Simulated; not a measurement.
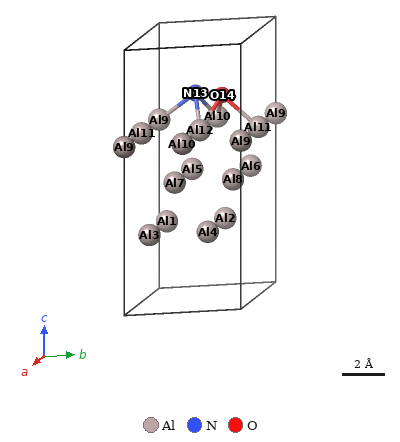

The input geometry of run A (ball-and-stick view of the cell of the calculation, with the vacuum cut short, seen slightly off an axis; bonded neighbours outside the cell are drawn too; atoms are numbered from 1 in the order of the input).

## Al₁₂NO: a changed input and its effect

System: Al₁₂NO (slab, 14 atoms in the cell).
Method of run A: DFT PBE, scalar-relativistic, plane waves, PAW, spin-polarised.

The structure derives from an entry of the Crystallography Open Database. Text and figures count atoms from 1; the logs count them from 0 in places.

**Input, run A**
```yaml
crystal:
  lattice:
    - [5.7143028096, 0.0, 0.0]
    - [-2.8571514048, 4.948731398, 0.0]
    - [0.0, 0.0, 22.6016424636]
  atoms:
    - { symbol: Al, position: [0.3333333333, 0.1666666667, 0.1769782885] }
    - { symbol: Al, position: [0.3333333333, 0.6666666667, 0.1769782885] }
    - { symbol: Al, position: [0.8333333333, 0.1666666667, 0.1769782885] }
    - { symbol: Al, position: [0.8333333333, 0.6666666667, 0.1769782885] }
    - { symbol: Al, position: [0.1666666667, 0.3333333333, 0.2787817904] }
    - { symbol: Al, position: [0.1666666667, 0.8333333333, 0.2787817904] }
    - { symbol: Al, position: [0.6666666667, 0.3333333333, 0.2787817904] }
    - { symbol: Al, position: [0.6666666667, 0.8333333333, 0.2787817904] }
    - { symbol: Al, position: [0.0, 0.0, 0.3805759903] }
    - { symbol: Al, position: [0.0, 0.5, 0.3805759903] }
    - { symbol: Al, position: [0.5, 0.0, 0.3805759903] }
    - { symbol: Al, position: [0.5, 0.5, 0.3805759903] }
    - { symbol: "N", position: [0.1828615814, 0.3657231629, 0.4442881742], spin: 1.0 }
    - { symbol: O, position: [0.3171384186, 0.6342768371, 0.4442881742] }
basis:
  ecutwfc: 420
kpoints:
  mp_grid: { grid: [6, 6, 1] }
hamiltonian:
  xc: pbe
scf:
  occupations: { method: gaussian, width: 0.1 }
output:
  forces: true
  eigenvalues: true
  populations: true
magnetization:
  spin_polarized: true
efield:
  axis: 3
  dipole_correction: true
  ramp_width: 0.04
```

Command:
```bash
dft run input.yaml --threads 4 --pin off --max-ram 12288MiB --backend cpu --events-out ev --progress --plain --runs-dir out
```

Hardware: 4 threads of Arm Neoverse V2, 24 GiB of memory available, shared host.

**Output, shortened to warnings, some set-up lines, iterations and results (run A)**
```
WARN: the starting moments were not kept: the SCF closed with an absolute magnetisation of 2.7e-5 μB, where they sum to 1 μB in size (1 site). That is at most 0.1 of that sum. Measured as dr2_m measures the in/out step, that magnetisation stands 8.6e-11 eV from none, at or under the dr2_threshold of 1.0e-7 eV: it is no larger than a step whose dr2_m would equal this threshold. The system may hold …
Basis set: ecut = 420 eV, 12591 PW (Γ), exchange–correlation on 80×80×320 points (8 copies of the dense FFT grid, shifted against one another)
Symmetry: 2 space group operations
k-points: 13 of 36 (time reversal used)
Initial density: superposition of atomic densities (neutral atoms: chi_scale 0, normalization atom)
[...]
SCF iter   1: F=—  HF=-7398.737864 eV  |F-HF|=—  |Δ(HF+E_count)|=         —  Δρ=2.36e-2 (↑1.66e-2 ↓2.36e-2)  dr2=1.91e1  dr2_m=3.11e-1  M=0.260 μB ∫|m|=0.390 μB  β_m=0.30  …
SCF iter   2: F=—  HF=-7396.878341 eV  |F-HF|=—  |Δ(HF+E_count)|=    1.86e0  Δρ=1.59e-2 (↑1.10e-2 ↓1.59e-2)  dr2=9.36e0  dr2_m=1.50e-1  M=0.297 μB ∫|m|=0.391 μB  β_m=0.30  …
SCF iter   3: F=—  HF=-7395.468939 eV  |F-HF|=—  |Δ(HF+E_count)|=    1.41e0  Δρ=5.06e-3 (↑5.06e-3 ↓4.98e-3)  dr2=3.14e-1  dr2_m=6.03e-2  M=0.326 μB ∫|m|=0.405 μB  β_m=0.30  …
SCF iter   4: F=—  HF=-7395.487914 eV  |F-HF|=—  |Δ(HF+E_count)|=   1.90e-2  Δρ=3.89e-3 (↑2.55e-3 ↓3.89e-3)  dr2=1.59e-1  dr2_m=4.02e-2  M=0.302 μB ∫|m|=0.371 μB  β_m=0.30  …
SCF iter   5: F=—  HF=-7395.513747 eV  |F-HF|=—  |Δ(HF+E_count)|=   2.58e-2  Δρ=2.37e-3 (↑1.92e-3 ↓2.37e-3)  dr2=9.52e-3  dr2_m=2.51e-2  M=0.278 μB ∫|m|=0.341 μB  β_m=0.30  …
[... 8 lines ...]
SCF iter  14: F=—  HF=-7395.545348 eV  |F-HF|=—  |Δ(HF+E_count)|=   7.75e-7  Δρ=3.52e-6 (↑2.86e-6 ↓3.52e-6)  dr2=2.41e-7  dr2_m=3.46e-8  M=0.000 μB ∫|m|=0.001 μB  β_m=0.92  …
SCF iter  15: F=—  HF=-7395.545349 eV  |F-HF|=—  |Δ(HF+E_count)|=   2.48e-7  Δρ=1.30e-6 (↑8.29e-7 ↓1.30e-6)  dr2=3.00e-8  dr2_m=2.74e-9  M=0.000 μB ∫|m|=0.000 μB  β_m=0.84  …
SCF iter  16: F=—  HF=-7395.545349 eV  |F-HF|=—  |Δ(HF+E_count)|=   5.74e-8  Δρ=4.07e-7 (↑2.83e-7 ↓4.07e-7)  dr2=2.93e-9  dr2_m=2.30e-10  M=0.000 μB ∫|m|=0.000 μB  β_m=0.86  …
SCF iter  17: F=-7395.545349 eV  HF=-7395.545349 eV  |F-HF|=3.80e-9  |Δ(HF+E_count)|=   1.64e-8  Δρ=1.43e-7 (↑1.43e-7 ↓1.20e-7)  dr2=4.47e-10  dr2_m=2.13e-11  M=0.000 μB …
SCF 1 converged in 17 iterations: F = -7395.545349 eV  dr2 = 4.47e-10
WARN: the starting moments were not kept: the SCF closed with an absolute magnetisation of 2.7e-5 μB, where they sum to 1 μB in size (1 site). That is at most 0.1 of that sum. Measured as dr2_m measures the in/out step, that magnetisation stands 8.6e-11 eV from none, at or under the dr2_threshold …
SCF converged after 17 iterations
Magnetization: 0.0000 μB (23.5000 up, 23.5000 down)
Absolute magnetization: 0.0000 μB (∫|ρ↑−ρ↓|, with the PAW one-centre terms)
Spin contamination: 0.0000 ħ² per cell (⟨S²⟩ above its minimum at these occupations)
Per-site moments (μB) at R_I (Å): [(5.515591660044055e-7, 1.167846203719278), (1.3498817628446182e-6, 1.167846203719278), (5.515591660062901e-7, 1.167846203719278), (-5.316614766193123e-7, 1.167846203719278), (2.218076945473908e-7, 1.1677757223097072), (5.007055947392907e-7, 1.1677757223097072), …
Free energy (F): -7395.545349 eV
Harris-Foulkes:  -7395.545349 eV  (|F-HF|=3.80e-9)
[...]
```

The input of run B differs as follows (lines with − go, lines with + come):
```diff
-    - { symbol: "N", position: [0.1828615814, 0.3657231629, 0.4442881742], spin: 1.0 }
-    - { symbol: O, position: [0.3171384186, 0.6342768371, 0.4442881742] }
+    - { symbol: "N", position: [0.1828615814, 0.3657231629, 0.4726047003], spin: 1.0 }
+    - { symbol: O, position: [0.3171384186, 0.6342768371, 0.4726047003] }
```

Predict how the results change.

With the same functional and potentials, run B lies 45.0 meV per atom higher. The net moment of the cell goes from 0.00 to 1.17 μB. The largest force goes from 4.130 to 3.065 eV/Å. The work function goes from 5.01 to 5.40 eV. The number of SCF iterations is the same.

**Output, shortened to warnings, some set-up lines, iterations and results (run B)**
```
Basis set: ecut = 420 eV, 12591 PW (Γ), exchange–correlation on 80×80×320 points (8 copies of the dense FFT grid, shifted against one another)
Symmetry: 2 space group operations
k-points: 13 of 36 (time reversal used)
Initial density: superposition of atomic densities (neutral atoms: chi_scale 0, normalization atom)
[...]
SCF iter   1: F=—  HF=-7397.127177 eV  |F-HF|=—  |Δ(HF+E_count)|=         —  Δρ=1.73e-2 (↑1.73e-2 ↓1.22e-2)  dr2=1.23e1  dr2_m=2.14e-1  M=1.370 μB ∫|m|=1.421 μB  β_m=1.00  …
SCF iter   2: F=—  HF=-7395.872675 eV  |F-HF|=—  |Δ(HF+E_count)|=    1.25e0  Δρ=1.11e-2 (↑1.11e-2 ↓8.17e-3)  dr2=5.45e0  dr2_m=3.29e-2  M=1.419 μB ∫|m|=1.522 μB  β_m=1.00  …
SCF iter   3: F=—  HF=-7394.855851 eV  |F-HF|=—  |Δ(HF+E_count)|=    1.02e0  Δρ=3.46e-3 (↑3.46e-3 ↓2.80e-3)  dr2=4.12e-1  dr2_m=3.23e-3  M=1.208 μB ∫|m|=1.455 μB  β_m=0.30  …
SCF iter   4: F=—  HF=-7394.885948 eV  |F-HF|=—  |Δ(HF+E_count)|=   3.01e-2  Δρ=1.39e-3 (↑1.39e-3 ↓1.01e-3)  dr2=3.63e-2  dr2_m=3.82e-3  M=1.209 μB ∫|m|=1.442 μB  β_m=0.30  …
SCF iter   5: F=—  HF=-7394.895637 eV  |F-HF|=—  |Δ(HF+E_count)|=   9.69e-3  Δρ=8.79e-4 (↑8.56e-4 ↓8.79e-4)  dr2=3.00e-3  dr2_m=3.36e-3  M=1.184 μB ∫|m|=1.438 μB  β_m=0.30  …
[... 8 lines ...]
SCF iter  14: F=—  HF=-7394.914970 eV  |F-HF|=—  |Δ(HF+E_count)|=   1.85e-5  Δρ=4.85e-6 (↑4.85e-6 ↓3.76e-6)  dr2=1.88e-7  dr2_m=6.25e-8  M=1.167 μB ∫|m|=1.471 μB  β_m=0.83  …
SCF iter  15: F=—  HF=-7394.914972 eV  |F-HF|=—  |Δ(HF+E_count)|=   1.82e-6  Δρ=1.79e-6 (↑1.79e-6 ↓1.51e-6)  dr2=2.55e-8  dr2_m=1.29e-8  M=1.167 μB ∫|m|=1.471 μB  β_m=0.88  …
SCF iter  16: F=—  HF=-7394.914972 eV  |F-HF|=—  |Δ(HF+E_count)|=   1.23e-7  Δρ=8.92e-7 (↑8.92e-7 ↓6.41e-7)  dr2=3.38e-9  dr2_m=3.10e-9  M=1.167 μB ∫|m|=1.471 μB  β_m=0.94  …
SCF iter  17: F=-7394.914972 eV  HF=-7394.914972 eV  |F-HF|=3.39e-9  |Δ(HF+E_count)|=   6.79e-8  Δρ=3.04e-7 (↑3.04e-7 ↓2.80e-7)  dr2=7.25e-10  dr2_m=3.83e-10  M=1.167 μB …
SCF 1 converged in 17 iterations: F = -7394.914972 eV  dr2 = 7.25e-10
SCF converged after 17 iterations
Magnetization: 1.1672 μB (24.0836 up, 22.9164 down)
Absolute magnetization: 1.4744 μB (∫|ρ↑−ρ↓|, with the PAW one-centre terms)
Spin contamination: 0.2493 ħ² per cell (⟨S²⟩ above its minimum at these occupations)
Per-site moments (μB) at R_I (Å): [(-0.003057999831740032, 1.167846203719278), (0.0032753658388394004, 1.167846203719278), (-0.0030579998317400154, 1.167846203719278), (-0.005209008950868298, 1.167846203719278), (-0.0007882132577393079, 1.1677757223097072), (-0.0033050963351740088, …
Free energy (F): -7394.914972 eV
Harris-Foulkes:  -7394.914972 eV  (|F-HF|=3.39e-9)
Internal energy: -7394.885427 eV  (E = F + TS)
E sigma→0 (E₀):  -7394.900200 eV
Entropy (-TS):   -0.029545 eV (-2.110 meV/atom)
Fermi energy:    -0.468495 eV
Dipole field:    D = -0.060244 V/Å  (p = -0.212790 e·Å, saw-weighted, corrected)
Work function:   Φ+ = 5.3976 eV   Φ− = 4.0359 eV
Levels:          The Fermi level and band energies are counted from a zero that moves with the ramp; work functions are not
--- Per-component energies (eV) ---
  E_band       = -272.496759
  E_kinetic    = 555.921064
  E_local      = -10879.781542  (includes V_loc(G=0)·N_el)
  E_nonlocal   = 220.337197
  E_hartree    = 5215.224849
  E_xc         = -599.945060
  E_vxc        = -503.362046  (∫ρ·V_xc dr)
  E_paw        = -5890.758715  (= ΣΔE_a)
  E_vpaw       = -96.034322  (= ΣTr[D̂ρ^β])
  E_aug_tail   = 0.002366  (compensation charges beyond the density's cutoff)
  E_efield     = 0.006410  (sawtooth field / dipole correction)
  E_vefield    = -0.028731  (∫n·V_field dr)
  E_ewald      = 3984.108004
  E_smearing   = -0.029545  (= −TS)
  E_closure    = 0.000000  (closes the sum)
  Σ components = -7394.914972   (vs F -7394.914972, Δ=0.00e0)
--- Forces (eV/Å), atoms counted from 1 ---
  atom   1  Al     0.04244927    -0.03600862    -0.09613256
  atom   2  Al     0.00000000     0.00229613    -0.06128125
  atom   3  Al    -0.04244927    -0.03600862    -0.09613256
  atom   4  Al     0.00000000     0.03721644    -0.13805799
  atom   5  Al     0.00000000     0.01998822     0.06474441
  atom   6  Al    -0.02074943     0.01007356    -0.04312880
  atom   7  Al     0.00000000     0.06694086    -0.04445929
  atom   8  Al     0.02074943     0.01007356    -0.04312880
  atom   9  Al     0.00000000     0.26842165     0.28712714
[...]
```

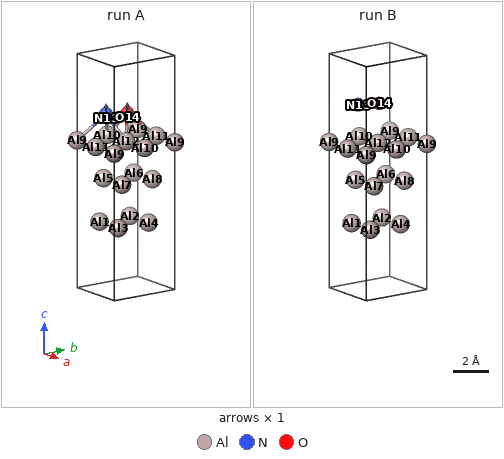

The two input geometries at one scale (ball-and-stick view of the cell of the calculation, with the vacuum cut short, seen slightly off an axis). The black arrows on the first give the shifts of the atoms relative to the cell, at true length. The largest moves, 0.64 Å, are those of N13 and O14. By element the largest moves are N 0.64 Å, O 0.64 Å. Al stays in place. The lattice vectors keep their values. Among the contacts that change: Al10–N13 2.134 → 2.609 Å, Al10–O14 2.134 → 2.609 Å, Al11–O14 2.313 → 2.757 Å, Al9–N13 2.313 → 2.757 Å.

**The two runs side by side**

| quantity | run A | run B |
| --- | --- | --- |
| outcome | converged | converged |
| free energy per atom (eV) | −528.2532 | −528.2082 |
| energy per atom, smearing taken to zero (eV) | −528.2521 | −528.2072 |
| gap on the mesh (eV) | 0.00 | 0.00 |
| net moment of the cell (μB) | 0.00 | 1.17 |
| absolute moment of the cell (μB) | 0.00 | 1.47 |
| work function (eV) | 5.01 | 5.40 |
| largest force (eV/Å) | 4.130 | 3.065 |
| SCF iterations | 17 | 17 |
| irreducible k-points | 13 | 13 |
| plane waves at Γ | 12591 | 12591 |
| wall time (shared host) | 23 s | 23 s |

For run A: Warnings: some starting moments were not kept.
